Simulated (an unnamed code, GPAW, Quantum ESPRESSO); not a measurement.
# Bands by layer and vacuum level of monolayer ZrSeS, part 4 of 9

How far below the vacuum do the levels of monolayer ZrSeS lie, and where along the normal do they sit?

unnamed code, Quantum ESPRESSO 7.5 and GPAW 26.7.0; DFT, LDA, plane-wave PAW, default files, scalar-relativistic (the session's first sound run).

So far, gap on the k-mesh (eV): step 2 (the crystal that the slab is cut from) 0.587.

### 5. With PBEsol

This step: DFT, PBEsol, plane-wave PAW, default files, scalar-relativistic (unnamed code).

The run is repeated with PBEsol on the same cell, to see how much the levels hang on the functional.

Contents of input.yaml:

```yaml
crystal:
  lattice:
    - [3.750023834, 0.0, 0.0]
    - [-1.875011917, 3.247615905, 0.0]
    - [0.0, 0.0, 17.9972878938]
  atoms:
    - { symbol: S, position: [0.3333333333, 0.6666666667, 0.5804240447] }
    - { symbol: Zr, position: [0.0, 0.0, 0.5066803779] }
    - { symbol: Se, position: [0.6666666667, 0.3333333333, 0.4193961224] }
kpoints:
  mp_grid: { grid: [12, 12, 1] }
scf:
  occupations: { method: fermi_dirac, width: 0.02 }
  n_extra_bands: 8
hamiltonian:
  xc: pbesol
  pseudopotentials: { kind: paw }
output:
  forces: true
  write_potential: true
  volumetric_format: []
  eigenstates:
    kpoints:
      - [0.33333333, 0.33333333, 0.0]
      - [0.31666667, 0.31666667, 0.0]
      - [0.3, 0.3, 0.0]
      - [0.28333333, 0.28333333, 0.0]
      - [0.26666667, 0.26666667, 0.0]
      - [0.25, 0.25, 0.0]
      # [... 40 more points ...]
      - [0.36666667, 0.26666667, 0.0]
      - [0.35, 0.3, 0.0]
    e_range: [-8.0, 6.0]
    unfold:
      supercell_matrix: [[1, 0, 0], [0, 1, 0], [0, 0, 1]]
      layers:
        axis: 3
        edges: [0.197141, 0.441217, 0.466572, 0.533248, 0.558866, 0.802679]
efield:
  axis: 3
  dipole_correction: true
```

The run is started by

```sh
dft run input.yaml --threads 4 --pin off --max-ram 12288MiB --backend cpu --events-out ev --progress --plain --runs-dir out
```

Numbers of over 12 decimals in the logs are rounded to 6 here.

Output:

```text
[...]
Crystal: 3 atoms, lattice volume = 219.182 Å³
Basis set: ecut = 420 eV, 4309 PW (Γ), exchange–correlation on 54×54×250 points (8 copies of the dense FFT grid, shifted against one another)
Bands: 25, of which v1, the nominal top of the filled ones, is band 17 counted from 1 (16 counted from 0)
Symmetry: 6 space group operations
[...]
k-points: 19 of 144 (time reversal used)
[...]
SCF iter   1: F=—  HF=-10442.049599 eV  |F-HF|=—  |Δ(HF+E_count)|=         —  Δρ=2.83e-3  dr2=4.25e-2  ethr=1.77e-3  p=0.004 e·Å  D=3.29e-3 V/Å  ΔV_dip=-0.06 eV  dr2_dipole=2.75e-3  V_vac-E_F(+/−)=5.43/5.49 eV  ⟨swp⟩=7.7  Hψ=2521  notcnv=0
[...]
SCF iter   7: F=-10442.042219 eV  HF=-10442.042219 eV  |F-HF|=1.74e-7  |Δ(HF+E_count)|=   1.14e-6  Δρ=6.20e-6  dr2=6.77e-8  ethr=2.94e-10  p=0.007 e·Å  D=5.50e-3 V/Å  ΔV_dip=-0.10 eV  dr2_dipole=1.68e-9  V_vac-E_F(+/−)=5.47/5.56 eV  ⟨swp⟩=19.1  Hψ=4062  notcnv=0
SCF 1 converged in 7 iterations: F = -10442.042219 eV  dr2 = 6.77e-8
[...]
WARN: The input density's exchange-correlation potential varies sharply where the density is thin. Do not read a vacuum level from v_tot or v_xc, or from such a field of the output density. On a cell that repeats whose density bears no net charge and no dipole along the vacuum's axis use v_es (v_loc + v_h of the components); under efield.dipole_correction with no amplitude use v_es + v_field, which holds any external [...]
SCF converged after 7 iterations
Free energy (F): -10442.042219 eV
[...]
Internal energy: -10442.042219 eV  (E = F + TS)
E sigma→0 (E₀):  -10442.042219 eV
Fermi energy:    -0.950192 eV
Dipole field:    D = 0.005451 V/Å  (p = 0.006603 e·Å, saw-weighted, corrected)
Work function:   Φ+ = 5.4660 eV   Φ− = 5.5641 eV
[...]
--- Forces (eV/Å), atoms counted from 1 ---
  atom   1  S      0.00000000    -0.00000000     0.30074225
  atom   2  Zr     0.00000000    -0.00000000     0.05332349
  atom   3  Se    -0.00000000     0.00000000    -0.35404455
  max |Σ_I F_I| component: 2.12e-5 eV/Å
--- Band table (eV; the first three rows and the last of 19) ---
  k-point 0: bands = [... 13 lower, -4.4058, -2.3723, -1.3881, -1.3881, -0.1387, -0.1387, 0.8923, 3.5623, ... 4 higher]
  k-point 1: bands = [... 13 lower, -4.3643, -2.2406, -1.8999, -1.6344, -0.0372, 0.1473, 1.0259, 3.1741, ... 4 higher]
  k-point 2: bands = [... 13 lower, -4.2605, -2.9308, -2.0362, -1.9349, -0.0763, 0.6453, 1.2810, 2.7112, ... 4 higher]
  k-point 18: bands = [... 13 lower, -4.7755, -3.4454, -3.2816, -3.1952, 0.4827, 1.2027, 1.5418, 3.3207, ... 4 higher]
```

Wall time 5.6 s (4 threads of Intel Xeon Platinum 8488C (Sapphire Rapids), shared host); peak memory 0.62 GiB; 21 s of CPU time.

This step gave:

```yaml
free_energy: -10442.0422 eV
fermi_energy: -0.9502 eV
gap_on_the_k_mesh: 0.8897 eV
ionisation_potential_upper_face: 5.903 eV
upper_vacuum_level_less_the_lowest_empty_level_kohn_sham_affinity: 5.014 eV
ionisation_potential_lower_face: 6.002 eV
```

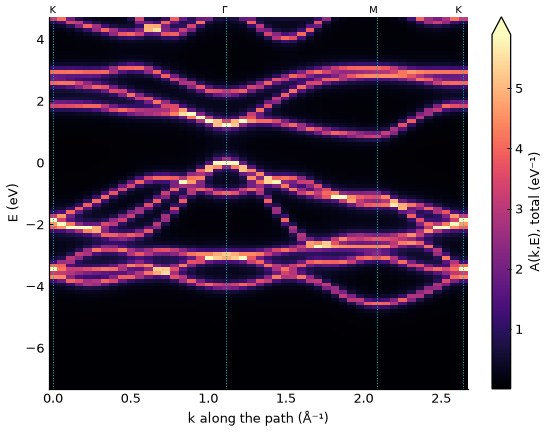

A(k,E), total over k along the path and E. Zero: valence-band maximum.

Peaks of A(k,E) at the labelled points: for each region the eleven nearest the zero at most, each over 6 % of that point's highest, and the highest may be left out; weight and spread sum the levels within three half widths or 0.3 eV, so near peaks share levels. Peaks of the spectral function, the first 40 of 89 rows:

```csv
point,weight on,E (eV),A (1/eV),weight near the peak,rms spread of levels (eV)
K,total,-3.68,4.672,3,0.125
K,total,-3.42,7.428,3,0.125
K,total,-2.04,5.189,3,0.104
K,total,-1.86,6.756,3,0.104
K,total,1.88,4.033,1,0
K,total,2.6,4.23,1,0
K,total,2.94,4.182,1,0
K,total,4.72,4.166,1,0
K,top,-3.68,2.592,1.094,0.12
K,top,-3.44,2.134,1.094,0.12
K,top,-2.06,2.016,0.812,0.121
K,top,-1.82,1.465,0.812,0.121
K,top,1.88,0.635,0.158,0
K,top,2.6,0.46,0.106,0
K,top,2.94,0.576,0.139,0
K,top,4.72,0.328,0.066,0
K,middle,-3.68,0.768,0.519,0.128
K,middle,-3.4,1.342,0.519,0.128
K,middle,-2.04,1.259,0.64,0.088
K,middle,-1.9,1.662,0.64,0.088
K,middle,1.88,2.119,0.525,0
K,middle,2.6,2.394,0.569,0
K,middle,2.94,2.275,0.544,0
K,middle,4.72,1.993,0.483,0
K,bottom,-3.4,2.55,0.713,0.037
K,bottom,-1.86,2.941,1.039,0.075
K,bottom,1.88,0.243,0.058,0
K,bottom,2.6,0.518,0.122,0
K,bottom,2.94,0.558,0.134,0
K,bottom,4.72,0.937,0.234,0
Γ,total,-3.98,3.991,1,0
Γ,total,-3.02,7.978,2,0
Γ,total,-0.98,4.06,1,0
Γ,total,0,8.028,2,0
Γ,total,1.26,7.943,2,0
Γ,total,2.28,4.052,1,0
Γ,top,-3.98,1.217,0.305,0
Γ,top,-3.02,2.665,0.669,0
Γ,top,-0.98,0.969,0.238,0
Γ,top,0,2.166,0.541,0
```

From the valence-band maximum. Table of planar mean, electrostatic potential by z:

```csv
z (Å),"planar mean, electrostatic potential (eV)"
0,5.95
2,6.00
4,6.00
6,5.61
8,-3.85
10,-6.84
12,5.62
14,5.90
16,5.90
```

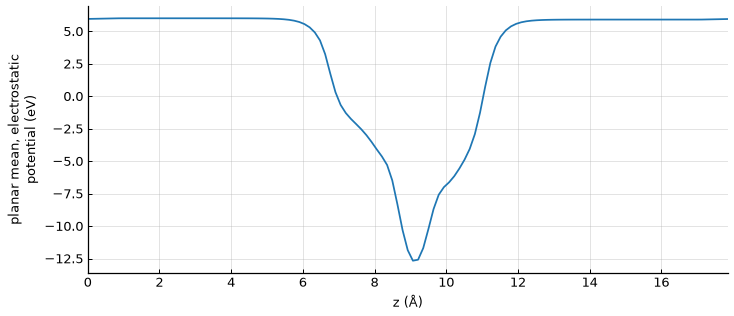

Planar mean, electrostatic potential against z.

Levels are drawn here with a half width of 0.08 eV, so heights of A(k,E) don't compare between steps with other widths.

The two runs compared:

```csv
quantity,this run,base run,difference
"ionisation potential, upper face (eV)",5.9033,6.0711,-0.168
upper vacuum level less the lowest empty level (Kohn–Sham affinity) (eV),5.0136,5.2176,-0.204
gap on the k-mesh (eV),0.88970,0.85351,0.0362
```

The two runs differ clearly in the gap on the k-mesh: 0.890 eV against 0.854 eV.

(Part 4 of 9 ends here.)

[Logs are printed without paths, hosts, clocks, repeated set-up lines and the standing remarks that a program may print on its own settings, such as how far it seeks lower states.]

[Hosts, paths, dates, database ids (printed as entryN), source tags and the programs' standing remarks are cut or masked in the printed files.]

[Maps of the electrostatic potential energy from the unnamed code leave out the sawtooth potential of an applied field or a dipole correction, so their vacuum need not be flat; work functions include it.]
